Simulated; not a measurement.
SiH$_{4}$: geometry relaxation

System: SiH$_{4}$.
Method: RKS PBE0-D4/def2-TZVP.

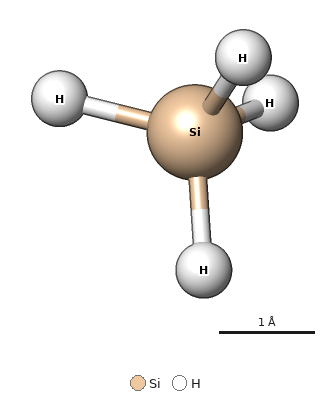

Fig. 1: The starting structure (ball-and-stick view, seen at a tilt).

Input file
```yaml
crystal:
  periodic: [false, false, false]
  atoms:
    - {symbol: Si, position_ang: [1.341803, -0.122414, 1.964902]}
    - {symbol: H, position_ang: [0.673825, 0.921037, 1.142946]}
    - {symbol: H, position_ang: [2.760195, 0.262612, 2.175393]}
    - {symbol: H, position_ang: [0.651779, -0.224375, 3.275188]}
    - {symbol: H, position_ang: [1.275745, -1.425406, 1.259114]}
basis:
  gaussian: {orbitals: def2-TZVP}
hamiltonian: {xc: pbe0, dispersion: d4}
relax: {f_tol: 0.005, max_steps: 200}
```

Machine: 8 threads of Arm Neoverse V1, 23 GiB of memory available, shared host.

Command:
```bash
dft run in.yaml --threads 8 --pin off --events-out ev --progress --plain --max-ram 19148MiB
```

Log
```
Functional definition: PBE0
  name "PBE0"
  cite "Adamo & Barone, J. Chem. Phys. 110, 6158 (1999) doi:10.1063/1.478522"
  cite "Perdew, Burke & Ernzerhof, Phys. Rev. Lett. 77, 3865 (1996) doi:10.1103/PhysRevLett.77.3865"
  parent pbe
  parameter a = 0.25
  parameter kappa = 0.804
  parameter beta = 0.06672455060314922
  exchange = (1 - a)*pbe_x(kappa = kappa, mu = beta*pi^2/3) + a*exact_x
  correlation = pbe_c(beta = beta)
444 factors; their error is unknown
mean field evaluation 1: about -7938.7875 eV, gradient 8.5e0 eV
mean field evaluation 2: about -7939.0063 eV, gradient 3.9e0 eV
mean field evaluation 4: about -7939.0508 eV, gradient 7.9e-2 eV
mean field evaluation 8: about -7939.0851 eV, gradient 4.6e-4 eV
mean field -7939.08508726 eV, -291.7559956518 hartree, gradient 1.7e-5 eV, S^2 0.000000; 0 other end points of the search recorded, 0 dependent functions left out
the calculation of the forces begins
reference -7939.08511356 eV, -291.7559966183 hartree; 9, 9 occupied and 52, 52 virtual orbitals, 444 factors
relax step   1: F+E_penalty+E_count = -7939.11966886 eV  Δ(F+E_penalty+E_count) = +0.000e0 eV  max|allowed force component| = 9.689e-2 eV/Å  Δτ_max = 0.0000 Å  (18 SCF iters, accepted)
these checks for a lower state are left out or cut short: starts, cluster_reference, orbital_swaps, neighbouring_geometries, increment
444 factors; their error is unknown
mean field evaluation 16: about -7939.0854 eV, gradient 2.8e-5 eV
mean field -7939.08538111 eV, -291.7560064504 hartree, gradient 2.8e-5 eV, S^2 0.000000; 0 other end points of the search recorded, 0 dependent functions left out
the calculation of the forces begins
reference -7939.08540741 eV, -291.7560074169 hartree; 9, 9 occupied and 52, 52 virtual orbitals, 444 factors
relax step   2: F+E_penalty+E_count = -7939.11996260 eV  Δ(F+E_penalty+E_count) = -2.937e-4 eV  max|allowed force component| = 9.999e-3 eV/Å  Δτ_max = 0.0057 Å  (20 SCF iters, accepted)
these checks for a lower state are left out or cut short: starts, cluster_reference, orbital_swaps, neighbouring_geometries, increment
444 factors; their error is unknown
mean field -7939.08540003 eV, -291.7560071457 hartree, gradient 4.1e-5 eV, S^2 0.000000; 0 other end points of the search recorded, 0 dependent functions left out
the calculation of the forces begins
reference -7939.08542633 eV, -291.7560081122 hartree; 9, 9 occupied and 52, 52 virtual orbitals, 444 factors
relax step   3: F+E_penalty+E_count = -7939.11998123 eV  Δ(F+E_penalty+E_count) = -1.863e-5 eV  max|allowed force component| = 2.541e-3 eV/Å  Δτ_max = 0.0016 Å  (15 SCF iters, accepted)
444 factors; their error is unknown
mean field evaluation 32: about -7939.0854 eV, gradient 2.9e-5 eV
```

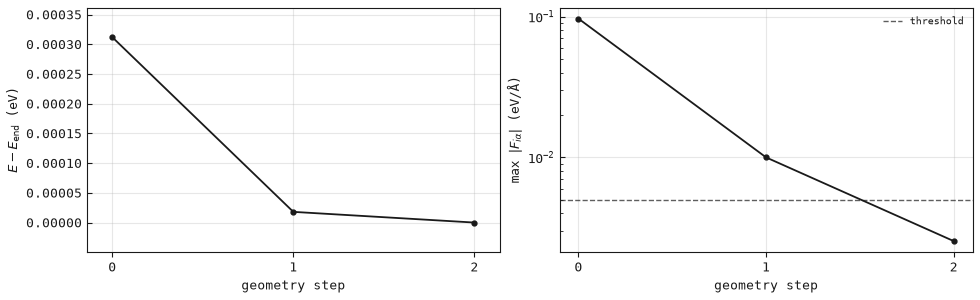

Fig. 2: Progress of the relaxation, step by step (the first geometry is step 0 here and step 1 in the log). The energy falls by next to nothing (0.0 eV) in 2 geometry steps. The largest force component goes from 0.097 to 0.0025 eV/Å. The largest move after the best rigid fit is that of Si1, 0.005 Å. By element the largest moves are Si 0.005 Å, H 0.004 Å. (Atoms are counted from 1 in the order of the input.)

```
mean field -7939.08540003 eV, -291.7560071457 hartree, gradient 4.1e-5 eV, S^2 0.000000; 1 other end points of the search recorded, 0 dependent functions left out
the calculation of the forces begins
reference -7939.08542633 eV, -291.7560081122 hartree; 9, 9 occupied and 52, 52 virtual orbitals, 444 factors
Total energy: -7939.12000753 eV, -291.7572789478 hartree
Atom 0 at     1.340664    -0.117690     1.963502 Å, force    -0.000031     0.000127    -0.000039 eV/Å
Atom 1 at     0.671689     0.920708     1.139931 Å, force    -0.001011     0.001674    -0.001238 eV/Å
Atom 2 at     2.760528     0.259306     2.177683 Å, force     0.002541     0.000818     0.000324 eV/Å
Atom 3 at     0.654378    -0.226914     3.275403 Å, force    -0.001341    -0.000080     0.002408 eV/Å
Atom 4 at     1.276088    -1.423955     1.261023 Å, force    -0.000158    -0.002540    -0.001456 eV/Å
Dipole moment:    -0.000005     0.000018    -0.000006 e Å
```

Trajectory as extended XYZ (Å, eV, eV/Å), 3 frames, from step=1 to step=3
```
5
Properties=species:S:1:pos:R:3:forces:R:3 step=1 energy=-7939.11967
Si    1.3418   -0.1224    1.9649   -0.0243   0.0969  -0.0285
H     0.6738    0.9210    1.1429    0.0084  -0.0322   0.0089
H     2.7602    0.2626    2.1754    0.0044  -0.0215   0.0111
H     0.6518   -0.2244    3.2752    0.0088  -0.0195   0.0089
H     1.2757   -1.4254    1.2591    0.0027  -0.0237  -0.0004
5
Properties=species:S:1:pos:R:3:forces:R:3 step=2 energy=-7939.11996
Si    1.3405   -0.1171    1.9633   -0.0019   0.0078  -0.0018
H     0.6708    0.9212    1.1387    0.0080  -0.0083   0.0100
H     2.7608    0.2584    2.1783   -0.0013   0.0045  -0.0024
H     0.6550   -0.2277    3.2755   -0.0034   0.0038   0.0011
H     1.2762   -1.4234    1.2617   -0.0012  -0.0078  -0.0069
5
Properties=species:S:1:pos:R:3:forces:R:3 step=3 energy=-7939.11998
Si    1.3407   -0.1177    1.9635    0.0000   0.0001   0.0000
H     0.6717    0.9207    1.1399   -0.0010   0.0017  -0.0012
H     2.7605    0.2593    2.1777    0.0025   0.0008   0.0003
H     0.6544   -0.2269    3.2754   -0.0013  -0.0001   0.0024
H     1.2761   -1.4240    1.2610   -0.0002  -0.0025  -0.0015
```

Results in brief

| quantity | value |
| --- | --- |
| outcome | converged |
| total energy | −7939.1200 eV |
| mean-field energy | −7939.0854 eV |
| dispersion energy | −0.0346 eV |
| SCF solution under orbital rotations | stable |
| largest force (length of the vector) at the end | 0.003 eV/Å |
| dipole moment | 0.00 D |
| wall time | 0.6 s (CPU time 3.1 s) |
| peak memory | 0.72 GiB |
